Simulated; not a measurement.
# GaSb: band edges against volume

How do the gap and the masses of GaSb follow its volume? The cell was relaxed beforehand at this level; its volume lies 0.7 % over that of the starting entry.

Program: an electronic-structure code. Level of theory: DFT r2SCAN, spin-orbit coupling, plane waves, PAW; PAW set soft_1. Results are calculated unless marked as measured.

The database entry behind the starting cell differs from later determinations by our own check (about 0.4 % long), so it need not match the best structure at ambient conditions.

### Step 1. The starting structure

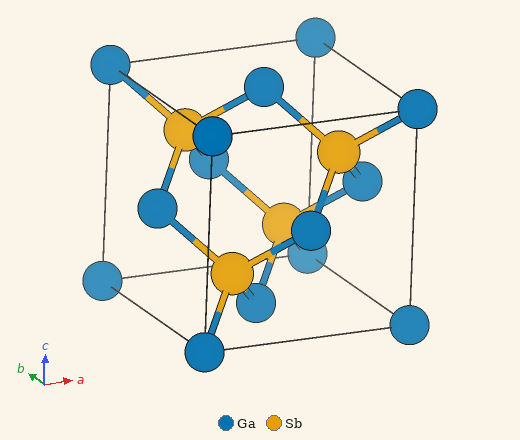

The starting structure, seen slightly off an axis (gallium blue, antimony orange). This picture shows the conventional cell, with its axes. Bonds to atoms that aren't drawn are left out. Some periodic images of atoms are drawn too.

Coordinates:

```cif
data_structure
_symmetry_space_group_name_H-M 'P 1'
_symmetry_Int_Tables_number 1
_cell_length_a 4.3367
_cell_length_b 4.3367
_cell_length_c 4.3367
_cell_angle_alpha 60.000
_cell_angle_beta 60.000
_cell_angle_gamma 60.000
_cell_volume 57.67
loop_
_atom_site_label
_atom_site_type_symbol
_atom_site_fract_x
_atom_site_fract_y
_atom_site_fract_z
_atom_site_occupancy
Ga1 Ga 0.00000 0.00000 0.00000 1
Sb2 Sb 0.75000 0.75000 0.75000 1
```

### Step 2. Tighter thresholds

The runs that follow take small differences, which need a base closer to rest than an ordinary relaxation gives.

File input.yaml:

```yaml
crystal:
  lattice:
    - [0.0, 3.0664955273, 3.0664955273]
    - [3.0664955273, 0.0, 3.0664955273]
    - [3.0664955273, 3.0664955273, 0.0]
  atoms:
    - { symbol: Ga, position: [0.0, 0.0, 0.0] }
    - { symbol: Sb, position: [0.75, 0.75, 0.75] }
kpoints:
  mp_grid: { grid: [8, 8, 8] }
hamiltonian:
  xc: r2scan
  pseudopotentials: { kind: paw_fr, paw: { folder: soft_1 } }
scf:
  occupations: { method: gaussian, width: 0.01 }
output:
  forces: true
  stress: true
  eigenvalues: true
magnetization:
  noncollinear: true
  spin_orbit: true
relax:
  adjacent_minimum: "off"
  f_tol: 0.001
  max_steps: 60
  cell: { stress_tol: 0.01 }
```

Command:

```bash
> dft run input.yaml --threads 4 --pin off --max-ram 9216MiB --backend cpu --events-out ev --progress --plain --runs-dir out
```

Numbers of over 12 decimals in the logs are rounded to 6 here.

Output:

```text
Engine: dft, x86_64-unknown-linux-gnu
Pseudopotentials: kind: paw_fr
Pseudopotential: Ga, paw, valence charge 13, recommended cutoff 500 eV (meta_gga), soft_1/Ga.paw
Pseudopotential: Sb, paw, valence charge 15, recommended cutoff 500 eV (meta_gga), soft_1/Sb.paw
Functional definition: r2SCAN
  parameter k0 = 0.174
  parameter k1 = 0.065
  parameter a1 = 4.9479
[...]
F+E_penalty+E_count = -10276.65464661 eV   max|allowed force component| = 1.065e-16 eV/Å   (the final SCF, on the basis selected at the relaxed cell)
  cell:  # Å, volume = 57.6709 Å³
    - [0.0, 3.0664955273, 3.0664955273]
    - [3.0664955273, 0.0, 3.0664955273]
    - [3.0664955273, 3.0664955273, 0.0]
  atoms:
    - { symbol: Ga, position: [0.0, 0.0, 0.0] }
    - { symbol: Sb, position: [0.750000, 0.750000, 0.750000] }
[key lines of the parts left out:]
SCF converged after 6 iterations
Magnetization: |M| = 0.0000 μB,  M = (+0.0000, +0.0000, +0.0000) μB
Free energy (F): -10276.654647 eV
Fermi energy:    7.858404 eV
P = ⅓ Tr σ = -0.0007 GPa (-0.007 kbar)
```

Run time: 34 s. Hardware: 4 threads of AMD EPYC (Zen 3), shared host; peak memory 0.83 GiB; 2 min of CPU time.

Little changed from the start: no atom moved by 0.005 Å and no cell edge by 0.1 %.

This step gave:

```
free energy                         : -10276.6546 eV
pressure                            : -6.76e-4 GPa
energy per atom                     : -5138.3273 eV
volume per atom                     : 28.84 Å³/atom
VBM k                               : 0, 0, 0
CBM k                               : 0, 0, 0
gap on the ground-state mesh        : 0.2017 eV
direct gap on the ground-state mesh : 0.2017 eV
```

### Step 3. Cell, V/V0 = 1

A single point: the atoms stay put, and the electrons are solved self-consistently.

The unstrained member of the series.

input.yaml: that of step 2 with these lines changed.

```diff
@@ -14,3 +14,3 @@
 scf:
-  occupations: { method: gaussian, width: 0.01 }
+  occupations: { method: gaussian, width: 0.02 }
 output:
@@ -22,6 +22 @@
   spin_orbit: true
-relax:
-  adjacent_minimum: "off"
-  f_tol: 0.001
-  max_steps: 60
-  cell: { stress_tol: 0.01 }
```

Output:

```text
[...]
Crystal: 2 atoms, lattice volume = 57.671 Å³
Basis set: ecut = 500 eV, 1459 PW (Γ), exchange–correlation on 128×128×128 points (64 copies of the dense FFT grid, shifted against one another)
Bands: 36, of which v1, the nominal top of the filled ones, is band 28 counted from 1 (27 counted from 0)
[...]
k-point 0: bands = [... 24 lower, 7.7574, 7.7574, 7.7574, 7.7574, 7.9591, 7.9591, 10.3952, 10.3952, ... 4 higher]
  k-point 1: bands = [... 24 lower, 7.0531, 7.0531, 7.4842, 7.4847, 8.8573, 8.8573, 10.8130, 10.8130, ... 4 higher]
  k-point 2: bands = [... 24 lower, 6.5902, 6.5902, 7.0053, 7.0056, 8.6297, 8.6297, 11.3550, 11.3550, ... 4 higher]
  k-point 28: bands = [... 24 lower, 3.8981, 4.2218, 4.3382, 4.3545, 11.3216, 11.6947, 12.1577, 12.2007, ... 4 higher]
[key lines of the parts left out:]
SCF converged after 8 iterations
Magnetization: |M| = 0.0000 μB,  M = (+0.0000, +0.0000, +0.0000) μB
Free energy (F): -10276.654647 eV
Fermi energy:    7.858902 eV
P = ⅓ Tr σ = -0.0005 GPa (-0.005 kbar)
```

Wall time 16 s (4 threads); peak memory 0.81 GiB; 53 s of CPU time.

The pressure is 0.00 GPa.

The run ends at a pressure of 0.00 GPa.

### Step 4. Band edges, V/V0 = 1

The curvature is taken from levels at small steps around each extremum, in 13 directions and at two step lengths.

input.yaml, the sections that differ from step 3:

```yaml
scf:
  occupations: { method: gaussian, width: 0.01 }
  n_extra_bands: 16
output:
  eigenvalues: true
  eigenstates:
    kpoints:
      - [0.0, 0.0, 0.0]
      - [0.0, 0.003904383, 0.003904383]
      - [0.003904383, 0.0, 0.003904383]
      - [0.003904383, 0.003904383, 0.0]
      - [0.002760816, 0.002760816, 0.005521632]
      - [-0.002760816, 0.002760816, 0.0]
      - [0.002760816, 0.005521632, 0.002760816]
      - [-0.002760816, 0.0, 0.002760816]
      [... 204 more points cut here ...]
checkpoint:
  read: start.run
  write: ck
  compress: false
  write_wavefunctions: false
  write_every: 100000
# crystal, kpoints, hamiltonian, magnetization: as in step 3
```

Output:

```text
[...]
Crystal: 2 atoms, lattice volume = 57.671 Å³
Basis set: ecut = 500 eV, 1459 PW (Γ), exchange–correlation on 128×128×128 points (64 copies of the dense FFT grid, shifted against one another)
Bands: 44, of which v1, the nominal top of the filled ones, is band 28 counted from 1 (27 counted from 0)
Symmetry: 24 space group operations + 24 with time reversal
[...]
k-point 0: bands = [... 24 lower, 7.7574, 7.7574, 7.7574, 7.7574, 7.9591, 7.9591, 10.3952, 10.3952, ... 12 higher]
  k-point 1: bands = [... 24 lower, 7.0530, 7.0530, 7.4842, 7.4847, 8.8573, 8.8573, 10.8130, 10.8130, ... 12 higher]
  k-point 2: bands = [... 24 lower, 6.5902, 6.5902, 7.0053, 7.0056, 8.6297, 8.6297, 11.3550, 11.3550, ... 12 higher]
  k-point 28: bands = [... 24 lower, 3.8981, 4.2218, 4.3382, 4.3545, 11.3216, 11.6947, 12.1577, 12.2007, ... 12 higher]
[key lines of the parts left out:]
SCF converged after 3 iterations
Magnetization: |M| = 0.0000 μB,  M = (+0.0000, +0.0000, +0.0000) μB
Free energy (F): -10276.654647 eV
Fermi energy:    7.858395 eV
```

The job ended after 79 s (4 threads; peak memory 1.1 GiB; 5.1 min of CPU time).

Principal masses from central differences at 0.008 and 0.03 1/Å; none where several bands meet, where no mass tensor could be fitted or where the gap at the point is too small for a parabola. Band extrema:

```csv
band,point,k1,k2,k3,valleys in the zone,degeneracy,E - E_VBM (eV),direct gap there (eV),m1 (m_e),m2 (m_e),m3 (m_e),DOS mass of one valley (m_e),conductivity mass (m_e),non-parabolicity (1/eV)
conduction,Γ,0,0,0,1,2,0.2017,0.2017,0.0154,0.0154,0.0154,0.0154,0.0154,4.1
conduction,L,0,0,-0.5,4,2,0.4669,1.699,0.0876,0.0876,1.68,0.235,0.128,0.51
conduction,Γ-X 0.83,0,0.4162,0.4162,6,2,0.8791,3.538,0.198,0.198,1.27,0.368,0.275,-
valence,Γ,0,0,0,1,4,0,0.2017,-,-,-,-,-,-
```

The gap is 0.202 eV.

### Step 5. Cell, V/V0 = 0.98

The volume is imposed; shape and ions relax where symmetry leaves them free.

The cell differs from the one that the last finished run ended in (a 4.337 → 4.308 Å, b 4.337 → 4.308 Å, c 4.337 → 4.308 Å).

input.yaml, the sections that differ from step 4:

```yaml
crystal:
  lattice:
    - [0.0, 3.0459144003, 3.0459144003]
    - [3.0459144003, 0.0, 3.0459144003]
    - [3.0459144003, 3.0459144003, 0.0]
  atoms:
    - { symbol: Ga, position: [0.0, 0.0, 0.0] }
    - { symbol: Sb, position: [0.75, 0.75, 0.75] }
scf:
  occupations: { method: gaussian, width: 0.02 }
output:
  forces: true
  stress: true
  eigenvalues: true
# kpoints, hamiltonian, magnetization: as in step 4
# checkpoint: removed
```

Output:

```text
[...]
Crystal: 2 atoms, lattice volume = 56.518 Å³
Basis set: ecut = 500 eV, 1459 PW (Γ), exchange–correlation on 128×128×128 points (64 copies of the dense FFT grid, shifted against one another)
Bands: 36, of which v1, the nominal top of the filled ones, is band 28 counted from 1 (27 counted from 0)
[...]
k-point 0: bands = [... 24 lower, 8.0269, 8.0269, 8.0269, 8.0269, 8.3812, 8.3812, 10.6557, 10.6557, ... 4 higher]
  k-point 1: bands = [... 24 lower, 7.3131, 7.3131, 7.7440, 7.7446, 9.2087, 9.2087, 11.0841, 11.0841, ... 4 higher]
  k-point 2: bands = [... 24 lower, 6.8346, 6.8346, 7.2517, 7.2520, 8.9530, 8.9530, 11.6341, 11.6341, ... 4 higher]
  k-point 28: bands = [... 24 lower, 4.0691, 4.3934, 4.5129, 4.5280, 11.6657, 12.0382, 12.4356, 12.4817, ... 4 higher]
[key lines of the parts left out:]
SCF converged after 7 iterations
Magnetization: |M| = 0.0000 μB,  M = (+0.0000, +0.0000, +0.0000) μB
Free energy (F): -10276.650684 eV
Fermi energy:    8.204430 eV
P = ⅓ Tr σ = 1.1246 GPa (11.246 kbar)
```

It took 14 s on 4 threads; peak memory 0.81 GiB.

The pressure is 1.12 GPa.

The run ends at a pressure of 1.12 GPa.

### Step 6. Band edges, V/V0 = 0.98

input.yaml, the sections that differ from step 5:

```yaml
scf:
  occupations: { method: gaussian, width: 0.01 }
  n_extra_bands: 16
output:
  eigenvalues: true
  eigenstates:
    kpoints:
      - [0.0, 0.0, 0.0]
      - [0.0, 0.003878179, 0.003878179]
      - [0.003878179, 0.0, 0.003878179]
      - [0.003878179, 0.003878179, 0.0]
      - [0.002742286, 0.002742286, 0.005484573]
      - [-0.002742286, 0.002742286, 0.0]
      - [0.002742286, 0.005484573, 0.002742286]
      - [-0.002742286, 0.0, 0.002742286]
      [... 151 more points cut here ...]
checkpoint:
  read: start.run
  write: ck
  compress: false
  write_wavefunctions: false
  write_every: 100000
# crystal, kpoints, hamiltonian, magnetization: as in step 5
```

Output:

```text
[...]
Crystal: 2 atoms, lattice volume = 56.518 Å³
Basis set: ecut = 500 eV, 1459 PW (Γ), exchange–correlation on 128×128×128 points (64 copies of the dense FFT grid, shifted against one another)
Bands: 44, of which v1, the nominal top of the filled ones, is band 28 counted from 1 (27 counted from 0)
Symmetry: 24 space group operations + 24 with time reversal
[...]
k-point 0: bands = [... 24 lower, 8.0269, 8.0269, 8.0269, 8.0269, 8.3812, 8.3812, 10.6557, 10.6557, ... 12 higher]
  k-point 1: bands = [... 24 lower, 7.3131, 7.3131, 7.7440, 7.7446, 9.2087, 9.2087, 11.0841, 11.0841, ... 12 higher]
  k-point 2: bands = [... 24 lower, 6.8346, 6.8346, 7.2517, 7.2520, 8.9531, 8.9531, 11.6341, 11.6341, ... 12 higher]
  k-point 28: bands = [... 24 lower, 4.0691, 4.3934, 4.5129, 4.5280, 11.6657, 12.0383, 12.4356, 12.4817, ... 12 higher]
[key lines of the parts left out:]
SCF converged after 3 iterations
Magnetization: |M| = 0.0000 μB,  M = (+0.0000, +0.0000, +0.0000) μB
Free energy (F): -10276.650684 eV
Fermi energy:    8.204127 eV
```

It took 62 s on 4 threads; peak memory 0.93 GiB; 4 min of CPU time.

Principal masses from central differences at 0.008 and 0.03 1/Å; none where several bands meet, where no mass tensor could be fitted or where the gap at the point is too small for a parabola. Band extrema:

```csv
band,point,k1,k2,k3,valleys in the zone,degeneracy,E - E_VBM (eV),direct gap there (eV),m1 (m_e),m2 (m_e),m3 (m_e),DOS mass of one valley (m_e),conductivity mass (m_e),non-parabolicity (1/eV)
conduction,Γ,0,0,0,1,2,0.3543,0.3543,0.0242,0.0242,0.0242,0.0242,0.0242,2.6
conduction,L,0,0.5,0,4,2,0.513,1.78,0.0889,0.0889,1.69,0.237,0.13,0.5
valence,Γ,0,0,0,1,4,0,0.3543,-,-,-,-,-,-
```

The gap is 0.354 eV, +153 meV against the first member of the series.

### Step 7. Cell, V/V0 = 1.02

The cell differs from the one that the last finished run ended in (a 4.308 → 4.365 Å, b 4.308 → 4.365 Å, c 4.308 → 4.365 Å).

input.yaml, the sections that differ from step 6:

```yaml
crystal:
  lattice:
    - [0.0, 3.0868040365, 3.0868040365]
    - [3.0868040365, 0.0, 3.0868040365]
    - [3.0868040365, 3.0868040365, 0.0]
  atoms:
    - { symbol: Ga, position: [0.0, 0.0, 0.0] }
    - { symbol: Sb, position: [0.75, 0.75, 0.75] }
scf:
  occupations: { method: gaussian, width: 0.02 }
output:
  forces: true
  stress: true
  eigenvalues: true
# kpoints, hamiltonian, magnetization: as in step 6
# checkpoint: removed
```

Output:

```text
[...]
Crystal: 2 atoms, lattice volume = 58.824 Å³
Basis set: ecut = 500 eV, 1459 PW (Γ), exchange–correlation on 128×128×128 points (64 copies of the dense FFT grid, shifted against one another)
Bands: 36, of which v1, the nominal top of the filled ones, is band 28 counted from 1 (27 counted from 0)
[...]
k-point 0: bands = [... 24 lower, 7.4990, 7.4990, 7.4990, 7.4990, 7.5532, 7.5532, 10.1447, 10.1447, ... 4 higher]
  k-point 1: bands = [... 24 lower, 6.8033, 6.8033, 7.2349, 7.2354, 8.5201, 8.5201, 10.5522, 10.5522, ... 4 higher]
  k-point 2: bands = [... 24 lower, 6.3557, 6.3557, 6.7689, 6.7692, 8.3191, 8.3191, 11.0865, 11.0865, ... 4 higher]
  k-point 28: bands = [... 24 lower, 3.7339, 4.0571, 4.1704, 4.1878, 10.9891, 11.3630, 11.8903, 11.9307, ... 4 higher]
[key lines of the parts left out:]
SCF converged after 9 iterations
Magnetization: |M| = 0.0000 μB,  M = (+0.0000, +0.0000, +0.0000) μB
Free energy (F): -10276.650983 eV
Fermi energy:    7.528262 eV
P = ⅓ Tr σ = -1.0006 GPa (-10.006 kbar)
```

Elapsed: 19 s, on 4 threads; peak memory 0.82 GiB; 57 s of CPU time.

The pressure is -1.00 GPa.

The run ends at a pressure of -1.00 GPa.

### Step 8. Band edges, V/V0 = 1.02

input.yaml, the sections that differ from step 7:

```yaml
scf:
  occupations: { method: gaussian, width: 0.01 }
  n_extra_bands: 16
output:
  eigenvalues: true
  eigenstates:
    kpoints:
      - [0.0, 0.0, 0.0]
      - [0.0, 0.003930241, 0.003930241]
      - [0.003930241, 0.0, 0.003930241]
      - [0.003930241, 0.003930241, 0.0]
      - [0.0027791, 0.0027791, 0.0055582]
      - [-0.0027791, 0.0027791, 0.0]
      - [0.0027791, 0.0055582, 0.0027791]
      - [-0.0027791, 0.0, 0.0027791]
      [... 151 more points cut here ...]
checkpoint:
  read: start.run
  write: ck
  compress: false
  write_wavefunctions: false
  write_every: 100000
# crystal, kpoints, hamiltonian, magnetization: as in step 7
```

Output:

```text
[...]
Crystal: 2 atoms, lattice volume = 58.824 Å³
Basis set: ecut = 500 eV, 1459 PW (Γ), exchange–correlation on 128×128×128 points (64 copies of the dense FFT grid, shifted against one another)
Bands: 44, of which v1, the nominal top of the filled ones, is band 28 counted from 1 (27 counted from 0)
Symmetry: 24 space group operations + 24 with time reversal
[...]
k-point 0: bands = [... 24 lower, 7.4990, 7.4990, 7.4990, 7.4990, 7.5533, 7.5533, 10.1446, 10.1446, ... 12 higher]
  k-point 1: bands = [... 24 lower, 6.8033, 6.8033, 7.2349, 7.2354, 8.5201, 8.5201, 10.5522, 10.5522, ... 12 higher]
  k-point 2: bands = [... 24 lower, 6.3557, 6.3557, 6.7689, 6.7692, 8.3191, 8.3191, 11.0865, 11.0865, ... 12 higher]
  k-point 28: bands = [... 24 lower, 3.7339, 4.0571, 4.1704, 4.1878, 10.9890, 11.3629, 11.8903, 11.9308, ... 12 higher]
[key lines of the parts left out:]
SCF converged after 3 iterations
Magnetization: |M| = 0.0000 μB,  M = (+0.0000, +0.0000, +0.0000) μB
Free energy (F): -10276.650982 eV
Fermi energy:    7.526739 eV
```

Elapsed: 62 s, on 4 threads; peak memory 0.94 GiB; 4 min of CPU time.

Principal masses from central differences at 0.008 and 0.03 1/Å; none where several bands meet, where no mass tensor could be fitted or where the gap at the point is too small for a parabola. Band extrema:

```csv
band,point,k1,k2,k3,valleys in the zone,degeneracy,E - E_VBM (eV),direct gap there (eV),m1 (m_e),m2 (m_e),m3 (m_e),DOS mass of one valley (m_e),conductivity mass (m_e),non-parabolicity (1/eV)
conduction,Γ,0,0,0,1,2,0.0543,0.0543,-,-,-,-,-,-
conduction,L,0,0.5,0,4,2,0.4227,1.622,0.0865,0.0865,1.69,0.233,0.126,0.49
valence,Γ,0,0,0,1,4,0,0.0543,-,-,-,-,-,-
```

The gap is 0.054 eV, -147 meV against the first member of the series.

### Step 9. Cell, V/V0 = 0.96

The cell differs from the one that the last finished run ended in (a 4.365 → 4.278 Å, b 4.365 → 4.278 Å, c 4.365 → 4.278 Å).

input.yaml, the sections that differ from step 8:

```yaml
crystal:
  lattice:
    - [0.0, 3.0250513181, 3.0250513181]
    - [3.0250513181, 0.0, 3.0250513181]
    - [3.0250513181, 3.0250513181, 0.0]
  atoms:
    - { symbol: Ga, position: [0.0, 0.0, 0.0] }
    - { symbol: Sb, position: [0.75, 0.75, 0.75] }
scf:
  occupations: { method: gaussian, width: 0.02 }
output:
  forces: true
  stress: true
  eigenvalues: true
# kpoints, hamiltonian, magnetization: as in step 8
# checkpoint: removed
```

Output:

```text
[...]
Crystal: 2 atoms, lattice volume = 55.364 Å³
Basis set: ecut = 500 eV, 1411 PW (Γ), exchange–correlation on 128×128×128 points (64 copies of the dense FFT grid, shifted against one another)
Bands: 36, of which v1, the nominal top of the filled ones, is band 28 counted from 1 (27 counted from 0)
[...]
k-point 0: bands = [... 24 lower, 8.3083, 8.3083, 8.3083, 8.3083, 8.8205, 8.8205, 10.9268, 10.9268, ... 4 higher]
  k-point 1: bands = [... 24 lower, 7.5841, 7.5841, 8.0152, 8.0157, 9.5746, 9.5746, 11.3663, 11.3663, ... 4 higher]
  k-point 2: bands = [... 24 lower, 7.0894, 7.0894, 7.5087, 7.5090, 9.2898, 9.2898, 11.9244, 11.9244, ... 4 higher]
  k-point 28: bands = [... 24 lower, 4.2472, 4.5722, 4.6948, 4.7087, 12.0218, 12.3944, 12.7247, 12.7747, ... 4 higher]
[key lines of the parts left out:]
SCF converged after 7 iterations
Magnetization: |M| = 0.0000 μB,  M = (+0.0000, +0.0000, +0.0000) μB
Free energy (F): -10276.638140 eV
Fermi energy:    8.564687 eV
P = ⅓ Tr σ = 2.3861 GPa (23.861 kbar)
```

The job ended after 13 s (4 threads; peak memory 0.81 GiB; 47 s of CPU time).

The pressure is 2.39 GPa.

The run ends at a pressure of 2.39 GPa.

(Part 1 of 3 ends here.)

[Launcher and loader lines and one remark on files are left out of these logs.]

[Logs are printed without paths, hosts, clocks, repeated set-up lines and the standing remarks that a program may print on its own settings, such as how far it seeks lower states.]

[Hosts, paths, dates, database ids (printed as entryN), source tags and the programs' standing remarks are cut or masked in the printed files.]
